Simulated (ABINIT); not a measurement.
**BeTe (F-43m): G0W0 in ABINIT against the k mesh**

Wanted: the cheapest k mesh that holds the gap of BeTe (F-43m).

Calculated with ABINIT 10.8.3; LDA and many-body steps on it, plane waves.

The database entry behind the starting cell differs from later determinations by our own check (an axis about 1.5 % short against later determinations), so it need not match the best structure at ambient conditions.

**1. Set-up**

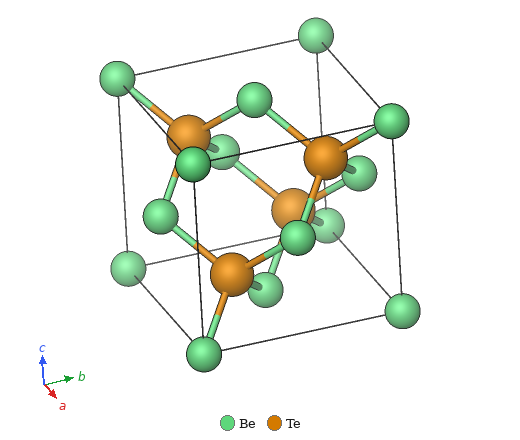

The starting structure, seen from a free direction (beryllium green, tellurium orange). This picture shows the conventional cell, with its axes. Bonds to atoms that aren't drawn are left out. Some periodic images of atoms are drawn too.

The cell and positions come from the Crystallography Open Database and are kept as given unless a step says otherwise. Spin-orbit coupling is left out unless a step names it.

**2. Empty states on the mesh, 4×4×4 mesh, 85 bands**

This step: ABINIT 10.8.3; DFT, LDA, plane waves, norm-conserving pseudopotentials.

The sums over transitions need many empty states on a uniform mesh; this step solves for them.

The input, run.abi:

```
acell 3*1.0 Angstrom
rprim 
  0.000000000000 2.770000000000 2.770000000000
  2.770000000000 0.000000000000 2.770000000000
  2.770000000000 2.770000000000 -0.000000000000
ntypat 2
znucl 4 52
natom 2
typat 1 2
xred 
  0.000000000000 0.000000000000 0.000000000000
  0.250000000000 0.250000000000 0.250000000000
pp_dirpath "pseudos"
pseudos "Be.upf, Te.upf"
ecut 38
ngkpt 4 4 4
nshiftk 1
shiftk 0 0 0
kptopt 1
chksymbreak 0
iscf -2
irdden 1
istwfk *1
nband 85
nbdbuf 6
tolwfr 1e-09
nstep 60
prtvol 0
indata_prefix "in"
outdata_prefix "out"
tmpdata_prefix "tmp"
```

On the command line:

```
$ OMP_NUM_THREADS=1 mpirun -n 4 abinit run.abi > log
```

Numbers of over 12 decimals in the logs are rounded to 6 here.

Log:

```text
.Version 10.8.3 of ABINIT. v10.8.2 released Aug 2026.

 Symmetries : space group F-4 3 m (#216); Bravais cF (face-center cubic)
[... echo of the input left out ...]
== DATASET  1 ==================================================================
-   mpi_nproc: 4, omp_nthreads: 1 (-1 if OMP is not activated)

--- !DatasetInfo
iteration_state: {dtset: 1, }
dimensions: {natom: 2, nkpt: 8, mband: 85, nsppol: 1, nspinor: 1, nspden: 1, mpw: 3250, }
cutoff_energies: {ecut:  38.0, pawecutdg:  -1.0, }
[...]
2.26744    2.58686    2.58686    2.58686    2.67384    2.67384    2.68820    2.68820
   2.68820    2.71728    2.82200    2.82200    2.82200    2.97222    3.00948    3.00948
   3.00948    3.05354    3.05354    3.06437    3.17384
 prteigrs : prtvol=0 or 1, do not print more k-points.

== END DATASET(S) ==============================================================
================================================================================

 -outvars: echo values of variables after computation  --------
            nband          85
             nkpt           8
          spgroup         216
 [... the other variables as echoed above ...]

 Calculation completed.
```

The job ended after 14 s (4 MPI ranks of Arm Neoverse V2, shared host; peak memory 0.3 GiB; 57 s of CPU time).

Numbers from this step:

| Property | Result |
| --- | --- |
| gap | 1.775 eV |
| k of the valence top | 0, 0, 0 |
| k of the conduction bottom | 0.5, 0.5, 0 |
| least direct gap | 3.600 eV |
| k points computed | 8 |
| lowest point of the top converged band, above the valence top | 70.0731 eV |

On this mesh the gap is 1.775 eV.

The density comes from a self-consistent run that is not shown.

**3. Empty states on the mesh, 2×2×2 mesh, 31 bands**

Changes to run.abi since step 2:

```diff
@@ -15,3 +15,3 @@
 ecut 38
-ngkpt 4 4 4
+ngkpt 2 2 2
 nshiftk 1
@@ -23,4 +23,4 @@
 istwfk *1
-nband 85
-nbdbuf 6
+nband 31
+nbdbuf 4
 tolwfr 1e-09
```

Log:

```text
.Version 10.8.3 of ABINIT. v10.8.2 released Aug 2026.

 Symmetries : space group F-4 3 m (#216); Bravais cF (face-center cubic)
[... echo of the input left out ...]
== DATASET  1 ==================================================================
-   mpi_nproc: 4, omp_nthreads: 1 (-1 if OMP is not activated)
-    --> not optimal distribution: autoparal keyword recommended in input file <--

--- !DatasetInfo
iteration_state: {dtset: 1, }
dimensions: {natom: 2, nkpt: 3, mband: 31, nsppol: 1, nspinor: 1, nspden: 1, mpw: 3250, }
cutoff_energies: {ecut:  38.0, pawecutdg:  -1.0, }
[...]
0.16453    0.16453    0.29684    0.29684    0.29684    0.31389    0.47521    0.55641
   0.55641    0.58561    0.58561    0.58561    0.72372    1.06470    1.06470    1.06470
   1.14236    1.14236    1.14236    1.22050    1.22050    1.22061    1.25161
 prteigrs : prtvol=0 or 1, do not print more k-points.

== END DATASET(S) ==============================================================
================================================================================

 -outvars: echo values of variables after computation  --------
            nband          31
             nkpt           3
          spgroup         216
 [... the other variables as echoed above ...]

 Calculation completed.
```

It took 3.1 s on 4 MPI ranks; peak memory 0.26 GiB; 12 s of CPU time.

This step gave:

```yaml
gap: 1.775 eV
k_of_the_valence_top: 0, 0, 0
k_of_the_conduction_bottom: 0.5, 0.5, 0
least_direct_gap: 3.600 eV
k_points_computed: 3
lowest_point_of_the_top_converged_band_above_the_valence_top: 21.82 eV
```

On this mesh the gap is 1.775 eV.

**4. Empty states on the mesh, 6×6×6 mesh, 31 bands**

Changes to run.abi since step 3:

```diff
@@ -15,3 +15,3 @@
 ecut 38
-ngkpt 2 2 2
+ngkpt 6 6 6
 nshiftk 1
```

Log:

```text
.Version 10.8.3 of ABINIT. v10.8.2 released Aug 2026.

 Symmetries : space group F-4 3 m (#216); Bravais cF (face-center cubic)
[... echo of the input left out ...]
== DATASET  1 ==================================================================
-   mpi_nproc: 4, omp_nthreads: 1 (-1 if OMP is not activated)

--- !DatasetInfo
iteration_state: {dtset: 1, }
dimensions: {natom: 2, nkpt: 16, mband: 31, nsppol: 1, nspinor: 1, nspden: 1, mpw: 3250, }
cutoff_energies: {ecut:  38.0, pawecutdg:  -1.0, }
[...]
0.16453    0.16453    0.29684    0.29684    0.29684    0.31389    0.47521    0.55641
   0.55641    0.58561    0.58561    0.58561    0.72372    1.06470    1.06470    1.06470
   1.14236    1.14236    1.14236    1.22050    1.22050    1.22061    1.25161
 prteigrs : prtvol=0 or 1, do not print more k-points.

== END DATASET(S) ==============================================================
================================================================================

 -outvars: echo values of variables after computation  --------
            nband          31
             nkpt          16
          spgroup         216
 [... the other variables as echoed above ...]

 Calculation completed.
```

Elapsed: 7.6 s, on 4 MPI ranks; peak memory 0.28 GiB.

This step gave:

* gap: 1.775 eV
* k of the valence top: 0, 0, 0
* k of the conduction bottom: 0.5, 0.5, 0
* least direct gap: 3.600 eV
* k points computed: 16
* lowest point of the top converged band, above the valence top: 21.82 eV

On this mesh the gap is 1.775 eV.

**5. Screening, 2×2×2 mesh, 27 bands, screening to 106.1 eV**

The RPA dielectric matrix is built and inverted for each q.

This step: RPA screening on LDA, plane waves, norm-conserving pseudopotentials.

Changes to run.abi since step 4:

```diff
@@ -15,3 +15,3 @@
 ecut 38
-ngkpt 6 6 6
+ngkpt 2 2 2
 nshiftk 1
@@ -20,10 +20,11 @@
 chksymbreak 0
-iscf -2
-irdden 1
 istwfk *1
-nband 31
-nbdbuf 4
-tolwfr 1e-09
-nstep 60
-prtvol 0
+occopt 1
+irdwfk 1
+optdriver 3
+nband 27
+ecuteps 3.9
+inclvkb 2
+awtr 1
+symchi 1
 indata_prefix "in"
```

Log:

```text
.Version 10.8.3 of ABINIT. v10.8.2 released Aug 2026.

 Symmetries : space group F-4 3 m (#216); Bravais cF (face-center cubic)
[... echo of the input left out ...]
== DATASET  1 ==================================================================
-   mpi_nproc: 4, omp_nthreads: 1 (-1 if OMP is not activated)

--- !DatasetInfo
iteration_state: {dtset: 1, }
dimensions: {natom: 2, nkpt: 3, mband: 27, nsppol: 1, nspinor: 1, nspden: 1, mpw: 3250, }
cutoff_energies: {ecut:  38.0, pawecutdg:  -1.0, }
electrons: {nelect:   2.00000000E+01, charge:   0.00000000E+00, occopt:   1.00000000E+00, tsmear:   1.00000000E-02, }

 SCREENING: Calculation of the susceptibility and dielectric matrices

 Based on a program developped by R.W. Godby, V. Olevano, G. Onida, and L. Reining.
 Incorporated in ABINIT by V. Olevano, G.-M. Rignanese, and M. Torrent.
.Using double precision arithmetic ; gwpc =  8

[... cell and pseudopotentials left out ...]
--------------------------------------------------------------------------------

 ==== K-mesh for the wavefunctions ====
 Number of points in the irreducible wedge :     3
[... list of points left out ...]
 Together with 24 symmetry operations and time-reversal symmetry
 yields     8 points in the full Brillouin Zone.

 ==== Q-mesh for the screening function ====
 Number of points in the irreducible wedge :     3
[... list of points left out ...]
 Together with 24 symmetry operations and time-reversal symmetry
 yields     8 points in the full Brillouin Zone.

 setmesh: FFT mesh size selected  =    27x   27x   27
          total number of points  =        19683

 vcoul_init : cutoff-mode = AUXILIARY_FUNCTION
 q-points for optical limit:   1
     1)      0.000010    0.000020    0.000030

- screening: taking advantage of time-reversal symmetry
- Maximum band index for partially occupied states nbvw = 10
- Remaining bands to be divided among processors   nbcw = 17
- Number of bands treated by each node ~4

 Number of electrons calculated from density =   20.0000; Expected =   20.0000
 average of density, n =  0.069721
 r_s =    1.5072
 omega_plasma =   25.4705 [eV]

 calculating chi0 at frequencies [eV] :
  1    0.000000E+00    0.000000E+00
  2    0.000000E+00    2.547051E+01

--------------------------------------------------------------------------------
  q-point number  1        q = ( 0.000000, 0.000000, 0.000000) [r.l.u.]
--------------------------------------------------------------------------------
[... chi0 elements left out ...]
 For q-point:  0.000010 0.000020 0.000030
  dielectric constant =  17.9222
  dielectric constant without local fields =  21.1114

  Average fulfillment of the sum rule on Im[epsilon] for q-point    1 :     26.68  [%]
[... wings left out ...]
  q-point number  2        q = ( 0.500000, 0.000000, 0.000000) [r.l.u.]
--------------------------------------------------------------------------------
[... chi0 elements left out ...]
  Average fulfillment of the sum rule on Im[epsilon] for q-point    2 :     39.71  [%]

 [... 1 further q-points ...]
```

It took 1.9 s on 4 MPI ranks; peak memory 0.09 GiB; 7.4 s of CPU time.

This step gave:

```
ε∞ with local fields, on this mesh, along the program's q direction : 17.92
the same without local fields                                       : 21.11
plasma frequency                                                    : 25.47 eV
plane waves in the screening matrix                                 : 113
```

Local fields lower ε∞ by 15 %. On a Γ-centred mesh this coarse the value itself is usually too large, while a short band sum pulls it down.

**6. 2×2×2**

This step: G0W0 on LDA, plane waves, norm-conserving pseudopotentials.

Changes to run.abi since step 5:

```diff
@@ -23,8 +23,17 @@
 irdwfk 1
-optdriver 3
+optdriver 4
 nband 27
+gwcalctyp 0
+ecutsigx 38
+symsigma 1
+nkptgw 2
+kptgw 
+  0.0000000000 0.0000000000 0.0000000000
+  0.5000000000 0.5000000000 0.0000000000
+bdgw 
+  8 13
+  9 12
 ecuteps 3.9
-inclvkb 2
-awtr 1
-symchi 1
+irdscr 1
+ppmodel 1
 indata_prefix "in"
```

Log:

```text
.Version 10.8.3 of ABINIT. v10.8.2 released Aug 2026.

 Symmetries : space group F-4 3 m (#216); Bravais cF (face-center cubic)
[... echo of the input left out ...]
== DATASET  1 ==================================================================
-   mpi_nproc: 4, omp_nthreads: 1 (-1 if OMP is not activated)

--- !DatasetInfo
iteration_state: {dtset: 1, }
dimensions: {natom: 2, nkpt: 3, mband: 27, nsppol: 1, nspinor: 1, nspden: 1, mpw: 3250, }
cutoff_energies: {ecut:  38.0, pawecutdg:  -1.0, }
electrons: {nelect:   2.00000000E+01, charge:   0.00000000E+00, occopt:   1.00000000E+00, tsmear:   1.00000000E-02, }

 SIGMA: Calculation of the GW corrections

 Based on a program developped by R.W. Godby, V. Olevano, G. Onida, and L. Reining.
 Incorporated in ABINIT by V. Olevano, G.-M. Rignanese, and M. Torrent.
.Using double precision arithmetic ; gwpc =  8

[... cell and pseudopotentials left out ...]
--------------------------------------------------------------------------------

 ==== K-mesh for the wavefunctions ====
 Number of points in the irreducible wedge :     3
[... list of points left out ...]
 Together with 24 symmetry operations and time-reversal symmetry
 yields     8 points in the full Brillouin Zone.

 ==== Q-mesh for screening function ====
 Number of points in the irreducible wedge :     3
[... list of points left out ...]
 Together with 24 symmetry operations and time-reversal symmetry
 yields     8 points in the full Brillouin Zone.

 vcoul_init : cutoff-mode = AUXILIARY_FUNCTION
 q-points for optical limit:   1
     1)      0.000010    0.000020    0.000030
 setmesh: FFT mesh size selected  =    45x   45x   45
          total number of points  =        91125

 Number of electrons calculated from density =   20.0000; Expected =   20.0000
 average of density, n =  0.069721
 r_s =    1.5072
 omega_plasma =   25.4705 [eV]

 === KS Band Gaps ===
  >>>> For spin  1
   Minimum direct gap =   3.6005 [eV], located at k-point      :   0.0000  0.0000  0.0000
   Fundamental gap    =   1.7748 [eV], Top of valence bands at :   0.0000  0.0000  0.0000
                                       Bottom of conduction at :   0.5000  0.5000  0.0000
 SIGMA fundamental parameters:
 PLASMON POLE MODEL  1
 number of plane-waves for SigmaX                 3143
 number of plane-waves for SigmaC and W            113
 number of plane-waves for wavefunctions          3143
 number of bands                                    27
 number of independent spin polarizations            1
 number of spinorial components                      1
 number of k-points in IBZ                           3
 number of q-points in IBZ                           3
 number of symmetry operations                      24
 number of k-points in BZ                            8
 number of q-points in BZ                            8
 number of frequencies for dSigma/dE                 9
 frequency step for dSigma/dE [eV]                0.25
 number of omega for Sigma on real axis              0
 max omega for Sigma on real axis  [eV]           0.00
 zcut for avoiding poles [eV]                     0.10

 EPSILON^-1 parameters (SCR file):
 dimension of the eps^-1 matrix on file            113
 dimension of the eps^-1 matrix used               113
 number of plane-waves for wavefunctions          3143
 number of bands                                    27
 number of q-points in IBZ                           3
 number of frequencies                               2
 number of real frequencies                          1
 number of imag frequencies                          1

 matrix elements of self-energy operator (all in [eV])

 Perturbative Calculation

--- !SelfEnergy_ee
iteration_state: {dtset: 1, }
kpoint     : [   0.000,    0.000,    0.000, ]
spin       : 1
KS_gap     :    3.600
QP_gap     :    5.184
Delta_QP_KS:    1.583
data: !SigmaeeData |
     Band     E0 <VxcDFT>   SigX SigC(E0)      Z dSigC/dE  Sig(E)    E-E0       E
        8   4.477 -12.989 -15.779   2.704   0.822  -0.216 -13.060  -0.071   4.406
        9   4.477 -12.989 -15.779   2.704   0.822  -0.216 -13.060  -0.071   4.406
       10   4.477 -12.989 -15.779   2.704   0.822  -0.216 -13.060  -0.071   4.406
       11   8.077 -10.588  -5.162  -3.585   0.821  -0.218  -9.076   1.512   9.590
       12   8.077 -10.588  -5.162  -3.585   0.821  -0.218  -9.076   1.512   9.590
       13   8.077 -10.588  -5.162  -3.585   0.821  -0.218  -9.076   1.512   9.590

--- !SelfEnergy_ee
iteration_state: {dtset: 1, }
kpoint     : [   0.500,    0.500,    0.000, ]
spin       : 1
KS_gap     :    4.592
QP_gap     :    5.839
Delta_QP_KS:    1.247
data: !SigmaeeData |
     Band     E0 <VxcDFT>   SigX SigC(E0)      Z dSigC/dE  Sig(E)    E-E0       E
        9   1.660 -11.690 -14.596   2.710   0.808  -0.238 -11.848  -0.158   1.502
       10   1.660 -11.690 -14.596   2.710   0.808  -0.238 -11.848  -0.158   1.502
       11   6.252  -9.109  -4.228  -3.573   0.833  -0.201  -8.020   1.089   7.341
       12   7.107  -9.875  -4.804  -3.522   0.828  -0.208  -8.593   1.282   8.388

== END DATASET(S) ==============================================================
================================================================================

 -outvars: echo values of variables after computation  --------
           etotal      0.0000000000E+00
            nband          27
             nkpt           3
          spgroup         216
 [... the other variables as echoed above ...]

 Calculation completed.
```

Elapsed: 2.1 s, on 4 MPI ranks; peak memory 0.12 GiB.

Numbers from this step:

* G0W0 gap on the points computed: 2.935 eV
* starting gap on the mesh: 1.775 eV
* k of the valence top: 0, 0, 0
* k of the conduction bottom: 0.5, 0.5, 0
* Z at the valence top: 0.822
* Z at the conduction bottom: 0.833
* least direct G0W0 gap on the computed points: 5.184 eV

**7. Screening, 4×4×4 mesh, 27 bands, screening to 106.1 eV**

This step: RPA screening on LDA, plane waves, norm-conserving pseudopotentials.

Changes to run.abi since step 6:

```diff
@@ -15,3 +15,3 @@
 ecut 38
-ngkpt 2 2 2
+ngkpt 4 4 4
 nshiftk 1
@@ -23,17 +23,8 @@
 irdwfk 1
-optdriver 4
+optdriver 3
 nband 27
-gwcalctyp 0
-ecutsigx 38
-symsigma 1
-nkptgw 2
-kptgw 
-  0.0000000000 0.0000000000 0.0000000000
-  0.5000000000 0.5000000000 0.0000000000
-bdgw 
-  8 13
-  9 12
 ecuteps 3.9
-irdscr 1
-ppmodel 1
+inclvkb 2
+awtr 1
+symchi 1
 indata_prefix "in"
```

Log:

```text
.Version 10.8.3 of ABINIT. v10.8.2 released Aug 2026.

 Symmetries : space group F-4 3 m (#216); Bravais cF (face-center cubic)
[... echo of the input left out ...]
== DATASET  1 ==================================================================
-   mpi_nproc: 4, omp_nthreads: 1 (-1 if OMP is not activated)

--- !DatasetInfo
iteration_state: {dtset: 1, }
dimensions: {natom: 2, nkpt: 8, mband: 27, nsppol: 1, nspinor: 1, nspden: 1, mpw: 3250, }
cutoff_energies: {ecut:  38.0, pawecutdg:  -1.0, }
electrons: {nelect:   2.00000000E+01, charge:   0.00000000E+00, occopt:   1.00000000E+00, tsmear:   1.00000000E-02, }

 SCREENING: Calculation of the susceptibility and dielectric matrices

 Based on a program developped by R.W. Godby, V. Olevano, G. Onida, and L. Reining.
 Incorporated in ABINIT by V. Olevano, G.-M. Rignanese, and M. Torrent.
.Using double precision arithmetic ; gwpc =  8

[... cell and pseudopotentials left out ...]
--------------------------------------------------------------------------------

 ==== K-mesh for the wavefunctions ====
 Number of points in the irreducible wedge :     8
[... list of points left out ...]
 Together with 24 symmetry operations and time-reversal symmetry
 yields    64 points in the full Brillouin Zone.

 ==== Q-mesh for the screening function ====
 Number of points in the irreducible wedge :     8
[... list of points left out ...]
 Together with 24 symmetry operations and time-reversal symmetry
 yields    64 points in the full Brillouin Zone.

 setmesh: FFT mesh size selected  =    27x   27x   27
          total number of points  =        19683

 vcoul_init : cutoff-mode = AUXILIARY_FUNCTION
 q-points for optical limit:   1
     1)      0.000010    0.000020    0.000030

- screening: taking advantage of time-reversal symmetry
- Maximum band index for partially occupied states nbvw = 10
- Remaining bands to be divided among processors   nbcw = 17
- Number of bands treated by each node ~4

 Number of electrons calculated from density =   20.0000; Expected =   20.0000
 average of density, n =  0.069721
 r_s =    1.5072
 omega_plasma =   25.4705 [eV]

 calculating chi0 at frequencies [eV] :
  1    0.000000E+00    0.000000E+00
  2    0.000000E+00    2.547051E+01

--------------------------------------------------------------------------------
  q-point number  1        q = ( 0.000000, 0.000000, 0.000000) [r.l.u.]
--------------------------------------------------------------------------------
[... chi0 elements left out ...]
 For q-point:  0.000010 0.000020 0.000030
  dielectric constant =   9.2717
  dielectric constant without local fields =  10.5642

  Average fulfillment of the sum rule on Im[epsilon] for q-point    1 :     28.54  [%]
[... wings left out ...]
  q-point number  2        q = ( 0.250000, 0.000000, 0.000000) [r.l.u.]
--------------------------------------------------------------------------------
[... chi0 elements left out ...]
  Average fulfillment of the sum rule on Im[epsilon] for q-point    2 :     48.45  [%]

 [... 6 further q-points ...]
```

Run time: 4.2 s. Hardware: 4 MPI ranks; peak memory 0.47 GiB; 17 s of CPU time.

Numbers from this step:

```yaml
eps_infinity_with_local_fields_on_this_mesh_along_the_program_s_q_direction: 9.272
the_same_without_local_fields: 10.56
plasma_frequency: 25.47 eV
plane_waves_in_the_screening_matrix: 113
```

(Continued in part 2 of 2.)

[Paths, hosts, dates, memory and timing lines, banners, echoed tables and standing remarks are left out of the program output.]

[Logs are printed without paths, hosts, clocks, repeated set-up lines and the standing remarks that a program may print on its own settings, such as how far it seeks lower states.]

[Runs of the session that timed out or met a known fault of the program may be left out.]

[Hosts, paths, dates, database ids (printed as entryN), source tags and the programs' standing remarks are cut or masked in the printed files.]

[G0W0 gaps are taken among the corrected bands and points alone; a level outside them can change the order at an edge.]

[Where the unnamed code stands beside ABINIT at settings called matched, ABINIT's density can come from a denser mesh and the files from another edition; pairs whose starting gaps differed by over 0.03 eV were left out, so agreement reads better than it is.]
